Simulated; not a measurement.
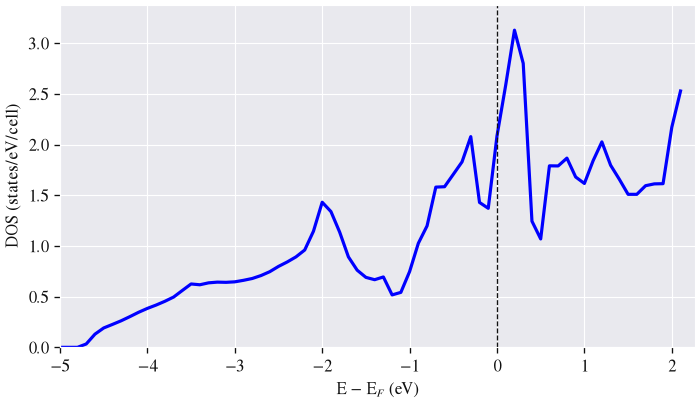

Density of states. Energies are counted from the Fermi level.

Calculation on SrMg, space group R-3m (No. 166), 2 atoms in the primitive cell, volume scaled by a factor 0.92; a = 3.972 Å, c = 16.113 Å (hexagonal axes).

Computed with an electronic-structure code: PBEsol, all-electron LAPW, no spin polarisation, no spin-orbit coupling, 8×8×8 k mesh in the self-consistent step, Methfessel-Paxton smearing of 0.1 eV.

### What is the density of states at the Fermi level?

It is a metal. The density of states is about 2 per eV and cell at the Fermi level (mean within 0.1 eV) and changes fast nearby: within 0.3 eV it runs from 1.4 to 3.1 per eV and cell.

The density of states comes from the program's own step for it, whose mesh and broadening can differ from those of the self-consistent step. The cell comes from a database of computed structures, and whether it is the stable form of this composition wasn't checked.

Run time: the run behind this (2 atoms in its input) took 9.7 s (wall time) on one thread of Intel Xeon at 2.7 GHz, with a peak memory of 0.29 GiB. The host was shared, so the time is rough. The program was a development build.
